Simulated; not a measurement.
# PH+ (doublet): correlated methods under varied settings at distance P1–H2 = 2.705 Å

What do other methods and options give for PH+ (doublet) at this geometry, and how long do they take?

The runs use an electronic-structure code, Gaussian basis; the settings change from run to run.

27 further runs of the same task are left out: 1 for a known fault of the program, 20 that didn't finish, 6 set aside as unsound or not needed.

### Step 1. The system

The geometry derives from a PBE0/def2-TZVP stationary point (not a proven minimum). One bond is set to the value named and the two fragments are kept rigid.

2 atoms, charge 1, spin multiplicity 2.

Atoms are counted from 1 here; the program's logs count them from 0.

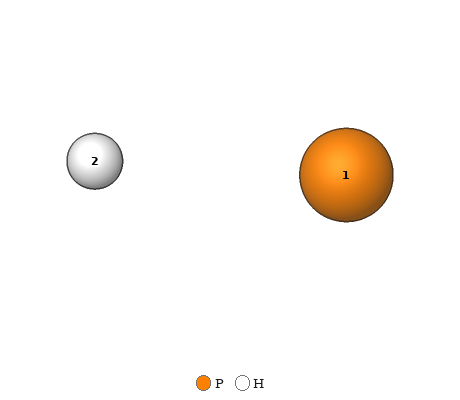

The structure; phosphorus orange, hydrogen white; atoms are numbered from 1 in the order of the file.

### Step 2. CASSCF(11,6)/STO-3G

Input file in.yaml:

```yaml
crystal:
  periodic: [false, false, false]
  atoms:
    - {symbol: P, position_ang: [0.000000, 0.000000, 0.000000]}
    - {symbol: H, position_ang: [0.000000, 0.000000, 2.705000]}
basis:
  gaussian: {orbitals: STO-3G}
total_charge: 1
magnetization: {spin_polarized: false, initial_magnetization: 1}
correlation: {active_space: {window: {electrons: 11, orbitals: 6}}}
accuracy: high
```

The run is started by

```
$ dft run in.yaml --threads 1 --pin off --events-out ev --progress --plain --max-ram 2393MiB
```

What it wrote:

```text
Functional definition: HF
  name "HF"
  cite "Fock, Z. Phys. 61, 126 (1930) doi:10.1007/BF01340294"
  parent pbe
  exchange = exact_x
  correlation = 0
142 factors; integrals over basis functions are off by at most 7.0e-9 eV
mean field evaluation 1: about -9168.9330 eV, gradient 2.7e0 eV
mean field evaluation 2: about -9168.9297 eV, gradient 2.7e0 eV
mean field evaluation 4: about -9168.9786 eV, gradient 2.9e-1 eV
mean field evaluation 8: about -9168.9793 eV, gradient 1.4e-8 eV
mean field evaluation 16: about -9164.4173 eV, gradient 7.0e-2 eV
mean field evaluation 32: about -9165.9600 eV, gradient 1.3e1 eV
mean field evaluation 64: about -9170.1724 eV, gradient 3.1e-1 eV
mean field evaluation 96: about -9170.3395 eV, gradient 3.3e-2 eV
mean field evaluation 128: about -9170.1428 eV, gradient 4.5e-3 eV
mean field -9170.33957312 eV, -337.0037634327 hartree, gradient 4.9e-8 eV, S^2 0.750000; 13 other end points of the search recorded, 0 dependent functions left out
reference -9170.33957312 eV, -337.0037634327 hartree; 8, 7 occupied and 2, 3 virtual orbitals, 142 factors
state -9170.33957312 eV, -337.0037634327 hartree
Total energy: -9170.33957312 eV, -337.0037634327 hartree
```

Wall time 0.21 s (1 thread of Arm Neoverse V1, shared host).

From the report: 6 determinants; active occupations 2.00, 2.00, 2.00, 2.00, 2.00, 1.00. With so small a space the active step adds no correlation: the energy is the mean field's.

### Step 3. CCSD(T) on UHF/def2-TZVP

Input file in.yaml:

```yaml
crystal:
  periodic: [false, false, false]
  atoms:
    - {symbol: P, position_ang: [0.000000, 0.000000, 0.000000]}
    - {symbol: H, position_ang: [0.000000, 0.000000, 2.705000]}
basis:
  gaussian: {orbitals: def2-TZVP}
total_charge: 1
magnetization: {spin_polarized: true, initial_magnetization: 1}
correlation: {method: ccsd_t, electrons: outside_noble_gas}
```

Same command.

What it wrote:

```text
Functional definition: HF
  name "HF"
  cite "Fock, Z. Phys. 61, 126 (1930) doi:10.1007/BF01340294"
  parent pbe
  exchange = exact_x
  correlation = 0
258 factors; integrals over basis functions are off by at most 9.3e-4 eV
mean field evaluation 1: about -9272.5956 eV, gradient 6.2e0 eV
mean field evaluation 2: about -9272.6007 eV, gradient 6.1e0 eV
mean field evaluation 4: about -9273.0556 eV, gradient 1.6e0 eV
mean field evaluation 8: about -9273.0014 eV, gradient 6.0e-2 eV
mean field evaluation 16: about -9274.9932 eV, gradient 7.4e-3 eV
mean field evaluation 32: about -9275.0098 eV, gradient 9.7e-2 eV
mean field evaluation 64: about -9272.9543 eV, gradient 2.7e0 eV
mean field evaluation 96: about -9275.0044 eV, gradient 9.8e-1 eV
mean field evaluation 128: about -9269.9591 eV, gradient 1.7e1 eV
mean field evaluation 160: about -9274.6393 eV, gradient 2.3e-1 eV
mean field evaluation 192: about -9274.6238 eV, gradient 2.3e-2 eV
mean field evaluation 224: about -9275.0185 eV, gradient 6.1e-2 eV
mean field evaluation 256: about -9274.2156 eV, gradient 2.4e-2 eV
mean field evaluation 288: about -9274.5193 eV, gradient 3.0e0 eV
mean field evaluation 320: about -9274.2156 eV, gradient 4.5e-2 eV
mean field evaluation 352: about -9272.8853 eV, gradient 4.7e-4 eV
mean field evaluation 384: about -9273.7041 eV, gradient 4.4e0 eV
mean field evaluation 416: about -9274.2151 eV, gradient 7.7e-2 eV
mean field evaluation 448: about -9275.0199 eV, gradient 1.5e-2 eV
mean field evaluation 480: about -9274.6571 eV, gradient 2.7e-3 eV
mean field evaluation 512: about -9274.9925 eV, gradient 1.9e-1 eV
mean field evaluation 544: about -9274.9932 eV, gradient 3.6e-2 eV
mean field evaluation 576: about -9274.6437 eV, gradient 4.7e-1 eV
mean field evaluation 608: about -9267.2089 eV, gradient 1.0e1 eV
mean field evaluation 640: about -9274.9932 eV, gradient 9.6e-4 eV
mean field evaluation 672: about -9274.6575 eV, gradient 1.9e-1 eV
mean field evaluation 704: about -9274.6260 eV, gradient 7.1e-3 eV
mean field evaluation 736: about -9274.2156 eV, gradient 2.7e-2 eV
mean field evaluation 768: about -9272.8853 eV, gradient 3.8e-2 eV
mean field evaluation 800: about -9271.9738 eV, gradient 5.8e0 eV
mean field evaluation 832: about -9269.9936 eV, gradient 4.0e0 eV
mean field evaluation 864: about -9274.2156 eV, gradient 9.8e-3 eV
mean field evaluation 896: about -9274.6571 eV, gradient 2.2e-4 eV
mean field evaluation 928: about -9269.8404 eV, gradient 4.3e0 eV
mean field evaluation 960: about -9269.3423 eV, gradient 8.3e0 eV
mean field evaluation 992: about -9268.0575 eV, gradient 6.4e0 eV
mean field evaluation 1024: about -9269.9355 eV, gradient 2.0e-1 eV
mean field evaluation 1056: about -9270.5033 eV, gradient 5.8e-1 eV
mean field evaluation 1088: about -9275.0054 eV, gradient 1.2e0 eV
mean field evaluation 1120: about -9274.9932 eV, gradient 2.4e-2 eV
mean field evaluation 1152: about -9274.6566 eV, gradient 1.6e-1 eV
mean field evaluation 1184: about -9274.1744 eV, gradient 1.7e0 eV
mean field evaluation 1216: about -9272.8853 eV, gradient 3.2e-2 eV
mean field evaluation 1248: about -9272.5059 eV, gradient 1.1e0 eV
mean field evaluation 1280: about -9266.4763 eV, gradient 8.8e0 eV
mean field evaluation 1312: about -9274.6253 eV, gradient 2.5e-1 eV
mean field evaluation 1344: about -9273.4568 eV, gradient 6.4e0 eV
mean field evaluation 1376: about -9275.0009 eV, gradient 6.1e-1 eV
mean field evaluation 1408: about -9274.9706 eV, gradient 2.1e-1 eV
mean field evaluation 1440: about -9272.8853 eV, gradient 4.0e-2 eV
mean field evaluation 1472: about -9272.5018 eV, gradient 2.2e-2 eV
mean field evaluation 1504: about -9272.5018 eV, gradient 1.5e-3 eV
mean field evaluation 1536: about -9272.8853 eV, gradient 6.3e-4 eV
mean field -9275.01992675 eV, -340.8506954737 hartree, gradient 1.6e-6 eV, S^2 1.769306; 21 other end points of the search recorded, 0 dependent functions left out
determinant -9275.01992675 eV, -340.8506954737 hartree, with singles and doubles -9277.31359449 eV, -340.9349862085 hartree
determinant -9274.99320842 eV, -340.8497135934 hartree, with singles and doubles -9277.36988979 eV, -340.9370550225 hartree
determinant -9274.65709526 eV, -340.8373616623 hartree, with singles and doubles -9276.94106811 eV, -340.9212961165 hartree
determinant -9274.62603075 eV, -340.8362200629 hartree, with singles and doubles -9277.01631337 eV, -340.9240613288 hartree
determinant -9274.21558690 eV, -340.8211365294 hartree, with singles and doubles -9276.49703392 eV, -340.9049781611 hartree
determinant -9272.88534420 eV, -340.7722510118 hartree, with singles and doubles -9276.03380372 eV, -340.8879547653 hartree
determinant -9272.50182478 eV, -340.7581569332 hartree, with singles and doubles -9275.71426358 eV, -340.8762118816 hartree
determinant -9275.01992675 eV, -340.8506954737 hartree, with singles and doubles -9277.28907219 eV, -340.9340850305 hartree
determinant -9274.99320842 eV, -340.8497135934 hartree, with singles and doubles -9277.37447196 eV, -340.9372234143 hartree
determinant -9274.65709526 eV, -340.8373616623 hartree, with singles and doubles -9276.93286309 eV, -340.9209945876 hartree
determinant -9274.62603075 eV, -340.8362200629 hartree, with singles and doubles -9277.08164582 eV, -340.9264622520 hartree
5 core orbitals not correlated: weight in the atoms' cores, before any rotation towards them, 1.000 or more for the frozen orbitals, at most 0.000 for the correlated occupied ones
reference -9274.99320842 eV, -340.8497135934 hartree; 3, 2 occupied and 35, 36 virtual orbitals, 258 factors
second order -1.71863760 eV of doubles, -0.00000000 eV of singles
cycle   1  -2.38126159 eV  change    2.0e-6 eV  update   2.6e-6
perturbative correction -0.09760896 eV, -0.0035870631 hartree
WARN: the results are in doubt because among natural orbitals full CI differs from the method by -0.084 eV
Total energy: -9277.47207897 eV, -340.9408104057 hartree
In doubt: among natural orbitals full CI differs from the method by -0.084 eV
```

Wall time 4.7 s (1 thread of Arm Neoverse V1, shared host).

From the report: ⟨S²⟩ of the determinant 1.667 (pure doublet: 0.75); correlation -2.4789 eV; T1 0.045; largest double amplitude 0.19. The determinant is far from a pure spin state, so its energy mixes those of several spin states (harmless only where they are near-degenerate, as at dissociation). Mind the lines of doubt at the end of the log.

[end of part 1 of 2]
